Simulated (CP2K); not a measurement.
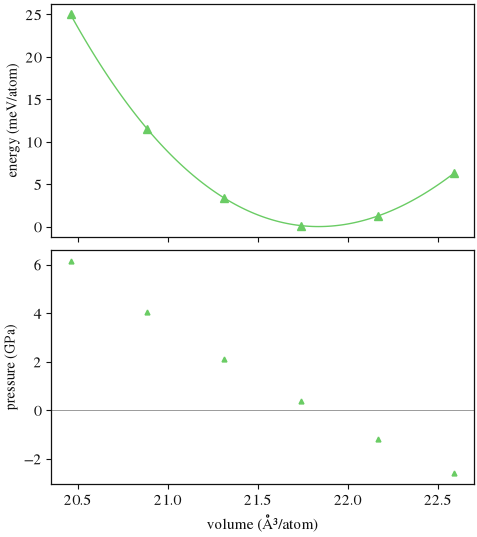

The plot gives the computed energy and pressure against volume for AcClO, space group P4/nmm (No. 129).

Cell as given: a = 4.250 Å, b = 4.250 Å, c = 7.080 Å, α = 90.00°, β = 90.00°, γ = 90.00°; 6 atoms.

How it was computed, with CP2K 2026.2: DFT in Gaussian orbitals with a plane-wave density, no spin polarisation; energies at scaled volumes of the given cell, shape and fractions fixed, counted from the fit's minimum, third-order Birch-Murnaghan fit. Level: PBE.

```csv
setting,value
k mesh,6×6×4
occupations,Fermi–Dirac
smearing width,0.05 eV
potentials,GTH PBE with UZH TZVP basis
density cutoff,8163 eV
program settings,"ngrids 4, rel cutoff ry 60, cutoff ry 600, basis sets Ac DZVP-MOLOPT-GTH-q11, basis sets Cl TZVP-MOLOPT-PBE-GTH-q7"
```

Question: What equilibrium volume and bulk modulus follow from the curve?

Answer: A third-order Birch–Murnaghan fit gives V0 = 21.84 Å³/atom, B0 = 82.4 GPa and B′ = 4.2.

Question: Read off the course of the pressure.

Answer: It falls from 6.15 GPa at volume 20.46 Å³/atom to −2.60 GPa at 22.59 Å³/atom, and changes sign near 21.84 Å³/atom.

Note: spin-orbit coupling left out, heavy elements; shape and atomic fractions are frozen while scaling, which makes layered, chain and framework solids too stiff.

Timing: the PBE equation of state behind this (6 atoms in its input) took 5.8 min of wall time on 2 threads of Arm Neoverse V1. The host was shared, so the time is rough.
